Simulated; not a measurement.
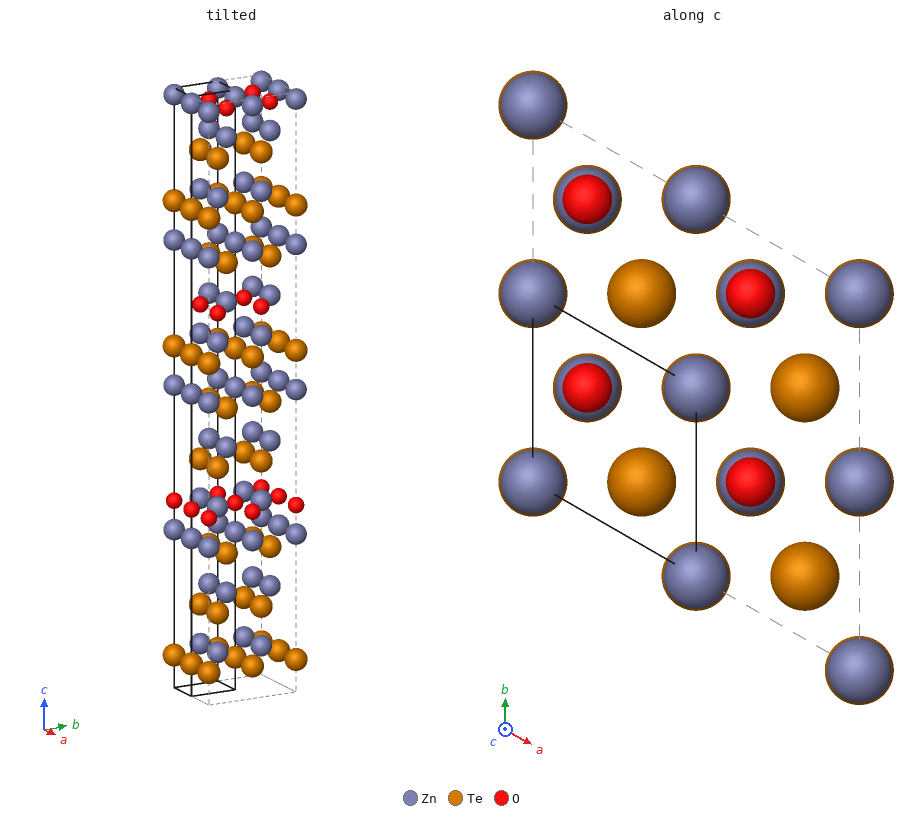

Structure drawing (spheres-only), viewed slightly off an axis and along the c axis. The solid box is one conventional unit cell, and 2×2×1 cells are shown.

- The formula is Zn₄Te₃O.
- It is rhombohedral (trigonal R), space group R3m (No. 160).
- In the cell are 12 Zn, 9 Te, 3 O, which makes 3 formula units.

The model was built from a structure listed in the Materials Project. Earlier steps of the study may have refined or changed the cell and positions. It was the input of a calculation with the program.

Cost: the PBE+D3(BJ) single point behind this took 4.1 min of wall time on one thread of Intel Xeon Platinum 8488C (Sapphire Rapids). Shared host; development build.
